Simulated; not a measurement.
## YbSnPd: single-point calculation

YbSnPd (Pnma, 12 atoms in the cell), computed with DFT, PBE, plane waves, PAW, no spin polarisation.

The structure derives from a Materials Project entry. Figures and captions count atoms from 1; the log counts them from 0 in places.

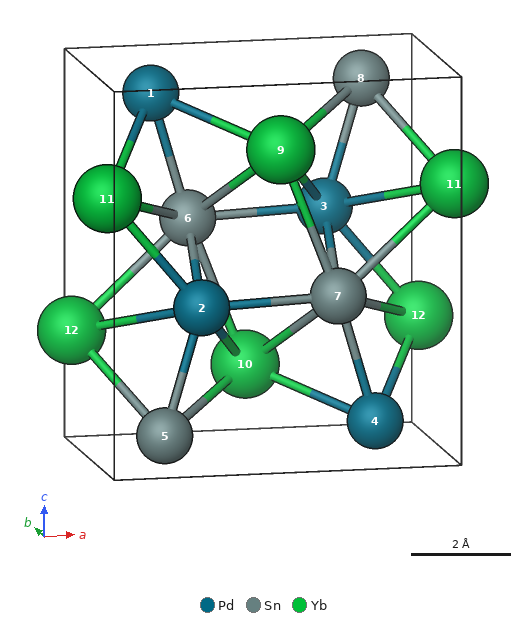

Figure 1. The structure as given in the input (ball-and-stick view of the cell of the calculation, seen slightly off an axis; atoms are numbered from 1 in the order of the input).

Input
```yaml
crystal:
  lattice:
    - [7.2230201147, 0.0, 0.0]
    - [0.0, 4.6613343642, 0.0]
    - [0.0, 0.0, 8.0407696792]
  atoms:
    - { symbol: Pd, position: [0.2126013987, 0.75, 0.9050914594] }
    - { symbol: Pd, position: [0.2873986013, 0.25, 0.4050914594] }
    - { symbol: Pd, position: [0.7126013987, 0.75, 0.5949085406] }
    - { symbol: Pd, position: [0.7873986013, 0.25, 0.0949085406] }
    - { symbol: Sn, position: [0.1808400452, 0.25, 0.0798158011] }
    - { symbol: Sn, position: [0.3191599548, 0.75, 0.5798158011] }
    - { symbol: Sn, position: [0.6808400452, 0.25, 0.4201841989] }
    - { symbol: Sn, position: [0.8191599548, 0.75, 0.9201841989] }
    - { symbol: Yb, position: [0.5155453421, 0.25, 0.8031090196] }
    - { symbol: Yb, position: [0.4844546579, 0.75, 0.1968909804] }
    - { symbol: Yb, position: [0.0155453421, 0.25, 0.6968909804] }
    - { symbol: Yb, position: [0.9844546579, 0.75, 0.3031090196] }
kpoints:
  mp_grid: { grid: [4, 8, 4] }
hamiltonian:
  xc: pbe
scf:
  occupations: { method: gaussian, width: 0.05 }
  initial_density: { chi_scale: 0.1 }
output:
  forces: true
  eigenvalues: true
  stress: true
accuracy: medium
```

Launch command:
```bash
dft run input.yaml --threads 8 --pin off --max-ram 14336MiB --backend cpu --events-out ev --progress --plain --runs-dir out
```

Log
```
Engine: dft, aarch64-unknown-linux-gnu
Pseudopotentials: kind: paw
Pseudopotential: Pd, paw, valence charge 18, recommended cutoff 420 eV (normal), Pd.paw
Pseudopotential: Sn, paw, valence charge 14, recommended cutoff 420 eV (normal), Sn.paw
Pseudopotential: Yb, paw, valence charge 24, recommended cutoff 420 eV (normal), Yb.paw
Functional definition: PBE
  parameter kappa = 0.804
  parameter beta = 0.06672455060314922
  exchange = pbe_x(kappa = kappa, mu = beta*pi^2/3)
  correlation = pbe_c(beta = beta)
Crystal: 12 atoms, lattice volume = 270.724 Å³
Basis set: ecut = 420 eV, 5297 PW (Γ), exchange–correlation on 100×64×108 points (8 copies of the dense FFT grid, shifted against one another)
Bands: 135, of which v1, the nominal top of the filled ones, is band 112 counted from 1 (111 counted from 0)
Symmetry: 8 space group operations
Space group: Pnma (ITA 62), of the structure as read, at distance tolerance 6.5e-5 Å
k-points: 45 of 128
Non-local potential: Pd, projectors of the file, l = 0: 2, l = 1: 2, l = 2: 2, l = 3: 1
Non-local potential: Sn, projectors of the file, l = 0: 2, l = 1: 2, l = 2: 2, l = 3: 2
Non-local potential: Yb, projectors of the file, l = 0: 3, l = 1: 2, l = 2: 2, l = 3: 3
PAW form: soft (Blöchl's): semilocal exchange-correlation on the pseudo side does not see the compensation charge
PAW one-centre angular grid: Pd, 590 points (default); XC on 64 Gauss nodes
PAW one-centre angular grid: Sn, 590 points (default); XC on 64 Gauss nodes
PAW one-centre angular grid: Yb, 590 points (default); XC on 64 Gauss nodes
Initial density: superposition of atomic densities (chi_scale 0.1, normalization cell, long waves kept (reshape's long-wave potential 0.00 eV rms))
Initial wavefunctions: pseudopotential atomic-orbital guess
Functional: x = pbe(κ = 0.804, μ = 0.2195149727645171), c = pbe(β = 0.06672455060314922)
SCF iter   1: F=—  HF=-107198.682114 eV  |F-HF|=—  |Δ(HF+E_count)|=         —  Δρ=2.03e-1  dr2=1.86e2  ethr=3.10e-3  ⟨swp⟩=5.8  Hψ=24599  notcnv=0  defer=39
preconditioner: auto → Kerker (q_TF=auto, 2.643 Å⁻¹)  [metal: Δε(μ)=0.011 eV  Ē_g=12.450 eV  σ=0.050 eV  W_gap=0.12  n_scr=74 (ndim 8)  ℏωp=30.6 eV  f_vac=0.000  D(μ)=10.80/eV (n_scr^D=74)]
SCF iter   2: F=—  HF=-107183.956483 eV  |F-HF|=—  |Δ(HF+E_count)|=    1.47e1  Δρ=9.96e-2  dr2=3.59e1  ethr=3.10e-3  ⟨swp⟩=3.6  Hψ=12789  notcnv=0  defer=700
SCF iter   3: F=—  HF=-107179.303989 eV  |F-HF|=—  |Δ(HF+E_count)|=    4.65e0  Δρ=6.39e-2  dr2=1.15e1  ethr=3.10e-3  ⟨swp⟩=3.1  Hψ=9974  notcnv=0  defer=690
SCF iter   4: F=—  HF=-107178.426818 eV  |F-HF|=—  |Δ(HF+E_count)|=   8.77e-1  Δρ=1.33e-2  dr2=5.92e-1  ethr=3.10e-3  ⟨swp⟩=2.9  Hψ=8828  notcnv=0  defer=690
SCF iter   5: F=—  HF=-107178.202263 eV  |F-HF|=—  |Δ(HF+E_count)|=   2.25e-1  Δρ=7.10e-3  dr2=1.69e-1  ethr=2.64e-4  ⟨swp⟩=3.0  Hψ=12623  notcnv=0  defer=701
SCF iter   6: F=—  HF=-107178.158490 eV  |F-HF|=—  |Δ(HF+E_count)|=   4.38e-2  Δρ=3.06e-3  dr2=4.03e-2  ethr=7.53e-5  ⟨swp⟩=2.6  Hψ=10606  notcnv=0  defer=701
SCF iter   7: F=—  HF=-107178.158990 eV  |F-HF|=—  |Δ(HF+E_count)|=   5.00e-4  Δρ=2.94e-3  dr2=2.06e-2  ethr=1.80e-5  ⟨swp⟩=2.0  Hψ=10103  notcnv=0  defer=701
SCF iter   8: F=—  HF=-107178.155199 eV  |F-HF|=—  |Δ(HF+E_count)|=   3.79e-3  Δρ=3.96e-4  dr2=7.49e-4  ethr=9.22e-6  ⟨swp⟩=2.0  Hψ=8681  notcnv=0  defer=701
SCF iter   9: F=—  HF=-107178.155601 eV  |F-HF|=—  |Δ(HF+E_count)|=   4.02e-4  Δρ=8.88e-4  dr2=1.89e-3  ethr=3.35e-7  ⟨swp⟩=2.2  Hψ=11303  notcnv=0  defer=701
SCF iter  10: F=—  HF=-107178.155465 eV  |F-HF|=—  |Δ(HF+E_count)|=   1.36e-4  Δρ=2.13e-4  dr2=1.32e-4  ethr=3.35e-7  ⟨swp⟩=2.1  Hψ=7213  notcnv=0  defer=701
SCF iter  11: F=—  HF=-107178.155459 eV  |F-HF|=—  |Δ(HF+E_count)|=   6.44e-6  Δρ=7.43e-5  dr2=1.46e-5  ethr=5.90e-8  ⟨swp⟩=2.1  Hψ=9382  notcnv=0  defer=701
SCF iter  12: F=—  HF=-107178.155437 eV  |F-HF|=—  |Δ(HF+E_count)|=   2.21e-5  Δρ=3.27e-5  dr2=2.86e-6  ethr=6.54e-9  ⟨swp⟩=1.9  Hψ=7760  notcnv=0  defer=701
SCF iter  13: F=—  HF=-107178.155437 eV  |F-HF|=—  |Δ(HF+E_count)|=   2.67e-7  Δρ=8.59e-6  dr2=2.94e-7  ethr=1.28e-9  ⟨swp⟩=2.2  Hψ=8256  notcnv=0  defer=701
SCF iter  14: F=-107178.155437 eV  HF=-107178.155437 eV  |F-HF|=1.41e-8  |Δ(HF+E_count)|=   6.65e-8  Δρ=2.68e-6  dr2=2.78e-8  ethr=4.46e-11  ⟨swp⟩=14.1  Hψ=40131  notcnv=0
SCF 1 converged in 14 iterations: F = -107178.155437 eV  dr2 = 2.78e-8
  greatest PAW one-centre occupation: 0.999 electrons in one spin orbital (limit 2), on the Pd atom at site 3 (counted from 0), in its partial waves of l = 0
```

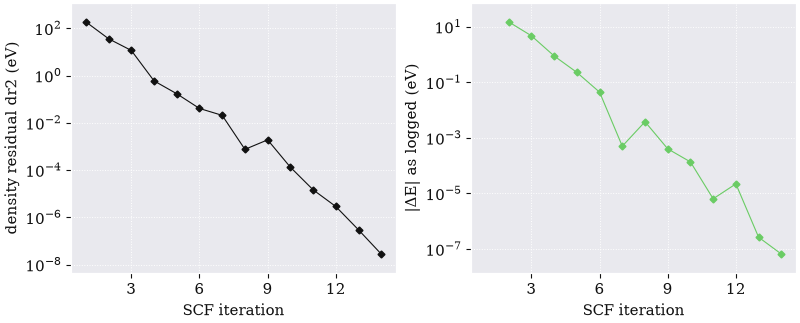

Figure 2. Convergence of the self-consistent field: density residual dr2 and size of the energy change against the SCF iteration. The residual comes down, with one marked jump up, by a factor of about 2.5, at step 9.

```
SCF converged after 14 iterations
Free energy (F): -107178.155437 eV
Harris-Foulkes:  -107178.155437 eV  (|F-HF|=1.41e-8)
Internal energy: -107178.141023 eV  (E = F + TS)
E sigma→0 (E₀):  -107178.148230 eV
Entropy (-TS):   -0.014414 eV (-1.201 meV/atom)
Fermi energy:    14.461320 eV
--- Per-component energies (eV) ---
  E_band       = -700.145438
  E_kinetic    = 4240.669372
  E_local      = -34598.785182  (includes V_loc(G=0)·N_el)
  E_nonlocal   = 2916.258347
  E_hartree    = 15533.946291
  E_xc         = -2866.805290
  E_vxc        = -2056.710832  (∫ρ·V_xc dr)
  E_paw        = -60960.166995  (= ΣΔE_a)
  E_vpaw       = -2269.482820  (= ΣTr[D̂ρ^β])
  E_aug_tail   = 0.000813  (compensation charges beyond the density's cutoff)
  E_ewald      = -31443.258379
  E_smearing   = -0.014414  (= −TS)
  E_closure    = -0.000000  (closes the sum)
  Σ components = -107178.155437   (vs F -107178.155437, Δ=0.00e0)
--- Forces (eV/Å), atoms counted from 1 ---
  atom   1  Pd    -0.00009875     0.00000000     0.00088360
  atom   2  Pd     0.00009875     0.00000000     0.00088360
  atom   3  Pd    -0.00009875    -0.00000000    -0.00088360
  atom   4  Pd     0.00009875     0.00000000    -0.00088360
  atom   5  Sn     0.00067874    -0.00000000    -0.00030947
  atom   6  Sn    -0.00067874    -0.00000000    -0.00030947
  atom   7  Sn     0.00067874     0.00000000     0.00030947
  atom   8  Sn    -0.00067874     0.00000000     0.00030947
  atom   9  Yb     0.00057249     0.00000000     0.00029782
  atom  10  Yb    -0.00057249     0.00000000    -0.00029782
  atom  11  Yb     0.00057249     0.00000000    -0.00029782
  atom  12  Yb    -0.00057249    -0.00000000     0.00029782
  max |Σ_I F_I| component: 7.05e-19 eV/Å
--- Stress (GPa, compression-positive) ---
       -0.010332       0.000000       0.000000
        0.000000      -0.002221       0.000000
        0.000000       0.000000      -0.003092
  P = ⅓ Tr σ = -0.0052 GPa (-0.052 kbar)
--- Band table (eV; the first three rows and the last of 45) ---
  k-point 0: bands = ["-70.0696", "-70.0696", "-70.0696", "-70.0696", "-36.9004", "-36.8987", "-36.8958", "-36.8926", "-35.8220", "-35.8219", "-35.8218", "-35.8215", "-35.8148", "-35.8147", "-35.8144", "-35.8144", "-35.7775", "-35.7771", "-35.7771", "-35.7768", "-9.3455", "-9.3319", "-9.3154", "-9.3007", "-9.2491", "-9.2484", "-9.2420", "-9.2344", "-9.2226", "-9.2021", "-9.1637", "-9.1572", "-6.6159", "-6.6131", "-6.6064", "-6.6058", "-6.6055", "-6.5982", "-6.5916", "-6.5903", "-6.5879", "-6.5796", "-6.5725", "-6.5651", "-6.5504", "-6.5496", "-6.5480", "-6.5442", "-6.5432", "-6.5394", "-6.5393", "-6.5337", "5.1816", "6.4996", "7.1010", "7.1391", "9.7699", "10.3864", "10.4564", "10.4982", "10.5928", "10.7901", "10.7978", "10.8144", "11.0394", "11.1423", "11.3418", "11.4061", "11.4206", "11.4294", "11.4601", "11.5091", "11.5922", "11.6832", "11.6952", "11.9350", "12.1023", "12.1387", "12.4582", "13.2927", "13.4914", "13.7297", "13.8013", "14.1028", "14.1124", "14.1165", "14.1277", "14.1373", "14.1438", "14.1592", "14.1602", "14.1700", "14.1727", "14.1792", "14.1842", "14.1860", "14.1860", "14.1941", "14.1944", "14.1968", "14.2006", "14.2035", "14.2075", "14.2197", "14.2252", "14.2269", "14.2277", "14.2316", "14.2395", "14.2412", "14.3868", "14.4935", "15.0303", "15.4555", "16.1097", "16.2987", "16.6737", "16.8771", "17.0489", "17.0736", "17.3566", "17.4771", "17.5923", "17.6909", "17.7389", "17.8253", "18.1506", "18.3509", "18.5300", "18.7743", "19.5880", "19.7624", "19.9018", "20.0360", "20.0443"]
  k-point 1: bands = ["-70.0696", "-70.0696", "-70.0696", "-70.0696", "-36.9002", "-36.8992", "-36.8951", "-36.8930", "-35.8220", "-35.8219", "-35.8217", "-35.8215", "-35.8148", "-35.8147", "-35.8144", "-35.8144", "-35.7774", "-35.7772", "-35.7771", "-35.7769", "-9.3435", "-9.3339", "-9.3134", "-9.3029", "-9.2481", "-9.2473", "-9.2430", "-9.2387", "-9.2174", "-9.2041", "-9.1627", "-9.1581", "-6.6155", "-6.6134", "-6.6062", "-6.6058", "-6.6054", "-6.5996", "-6.5906", "-6.5903", "-6.5867", "-6.5813", "-6.5712", "-6.5660", "-6.5509", "-6.5499", "-6.5462", "-6.5442", "-6.5434", "-6.5404", "-6.5385", "-6.5346", "5.3238", "6.2127", "7.1279", "7.1897", "9.8544", "10.3231", "10.4694", "10.5917", "10.5953", "10.7099", "10.8585", "10.8768", "10.9949", "11.0197", "11.2349", "11.2962", "11.4045", "11.4415", "11.4663", "11.4837", "11.6973", "11.7189", "11.7614", "11.9573", "12.0738", "12.3185", "12.6950", "13.0146", "13.6302", "13.9812", "13.9953", "14.0844", "14.0937", "14.0944", "14.1052", "14.1133", "14.1353", "14.1609", "14.1609", "14.1667", "14.1730", "14.1761", "14.1837", "14.1889", "14.1907", "14.1910", "14.1966", "14.1978", "14.1993", "14.2007", "14.2015", "14.2240", "14.2305", "14.2306", "14.2369", "14.2571", "14.2861", "14.3447", "14.4022", "14.4832", "14.6586", "15.5552", "15.7490", "16.0363", "16.0598", "16.1153", "16.9951", "17.1497", "17.3797", "17.4689", "17.5800", "17.7687", "17.9415", "18.5073", "18.5260", "18.7309", "18.9173", "19.0268", "19.1920", "19.5832", "19.9253", "20.2732", "20.2775"]
  k-point 2: bands = ["-70.0696", "-70.0696", "-70.0696", "-70.0696", "-36.8998", "-36.8998", "-36.8939", "-36.8939", "-35.8220", "-35.8220", "-35.8216", "-35.8216", "-35.8148", "-35.8148", "-35.8144", "-35.8144", "-35.7773", "-35.7773", "-35.7770", "-35.7770", "-9.3387", "-9.3387", "-9.3082", "-9.3082", "-9.2456", "-9.2456", "-9.2440", "-9.2440", "-9.2097", "-9.2097", "-9.1604", "-9.1604", "-6.6143", "-6.6143", "-6.6063", "-6.6063", "-6.6027", "-6.6027", "-6.5897", "-6.5897", "-6.5845", "-6.5845", "-6.5684", "-6.5684", "-6.5506", "-6.5506", "-6.5439", "-6.5439", "-6.5430", "-6.5430", "-6.5365", "-6.5365", "5.7125", "5.7125", "7.1823", "7.1823", "10.0768", "10.0768", "10.6042", "10.6042", "10.6989", "10.6989", "10.7807", "10.7807", "11.0424", "11.0424", "11.1253", "11.1253", "11.4341", "11.4341", "11.4636", "11.4636", "11.7191", "11.7191", "11.9944", "11.9944", "12.1144", "12.1144", "13.1281", "13.1281", "13.8654", "13.8654", "13.9083", "13.9083", "14.0998", "14.0998", "14.1121", "14.1121", "14.1483", "14.1483", "14.1646", "14.1646", "14.1776", "14.1776", "14.1888", "14.1888", "14.1929", "14.1929", "14.1964", "14.1964", "14.2016", "14.2016", "14.2019", "14.2019", "14.2288", "14.2288", "14.2352", "14.2352", "14.4423", "14.4423", "14.5518", "14.5518", "15.0107", "15.0107", "15.2831", "15.2831", "15.8132", "15.8132", "17.1122", "17.1122", "17.3472", "17.3472", "18.0896", "18.0896", "18.2181", "18.2181", "18.8241", "18.8241", "19.2141", "19.2141", "19.8148", "19.8148", "19.9873", "19.9873", "20.6219"]
  k-point 44: bands = ["-70.0696", "-70.0696", "-70.0696", "-70.0696", "-36.8967", "-36.8967", "-36.8967", "-36.8967", "-35.8218", "-35.8218", "-35.8218", "-35.8218", "-35.8145", "-35.8145", "-35.8145", "-35.8145", "-35.7773", "-35.7773", "-35.7773", "-35.7773", "-9.2998", "-9.2998", "-9.2998", "-9.2998", "-9.2457", "-9.2457", "-9.2457", "-9.2457", "-9.2227", "-9.2227", "-9.2227", "-9.2227", "-6.6091", "-6.6091", "-6.6091", "-6.6091", "-6.5923", "-6.5923", "-6.5923", "-6.5923", "-6.5775", "-6.5775", "-6.5775", "-6.5775", "-6.5555", "-6.5555", "-6.5555", "-6.5555", "-6.5363", "-6.5363", "-6.5363", "-6.5363", "6.8782", "6.8782", "6.8782", "6.8782", "9.9456", "9.9456", "9.9456", "9.9456", "11.0398", "11.0398", "11.0398", "11.0398", "11.2435", "11.2435", "11.2435", "11.2435", "11.5987", "11.5987", "11.5987", "11.5987", "11.7177", "11.7177", "11.7177", "11.7177", "12.0065", "12.0065", "12.0065", "12.0065", "13.5151", "13.5151", "13.5151", "13.5151", "14.1408", "14.1408", "14.1408", "14.1408", "14.1575", "14.1575", "14.1575", "14.1575", "14.1827", "14.1827", "14.1827", "14.1827", "14.1956", "14.1956", "14.1956", "14.1956", "14.2075", "14.2075", "14.2075", "14.2075", "14.2237", "14.2237", "14.2237", "14.2237", "14.2613", "14.2613", "14.2613", "14.2613", "14.9983", "14.9983", "14.9983", "14.9983", "16.0586", "16.0586", "16.0586", "16.0586", "17.7392", "17.7392", "17.7392", "17.7392", "18.5683", "18.5683", "18.5683", "18.5683", "19.4971", "19.4971", "19.4971", "19.4971", "20.4254", "20.4254", "20.4254"]
```

Summary

```tsv
quantity	value
outcome	converged
space group (tolerance 0.01 Å)	Pnma (62)
electrons treated	224
free energy	−107178.1554 eV
Fermi energy	14.461 eV
gap on the k-point mesh	none (metallic)
pressure	−0.01 GPa
largest force (length of the vector)	0.001 eV/Å
hardware	8 threads of Arm Neoverse V1, 24 GiB of memory available, shared host
wall time	21 s (CPU time 2.8 min)
peak memory	2.4 GiB
```

Notes

Settings chosen away from the usual ones: scf.initial_density.chi_scale set to 0.1; accuracy set to medium; basis.ecutwfc removed.
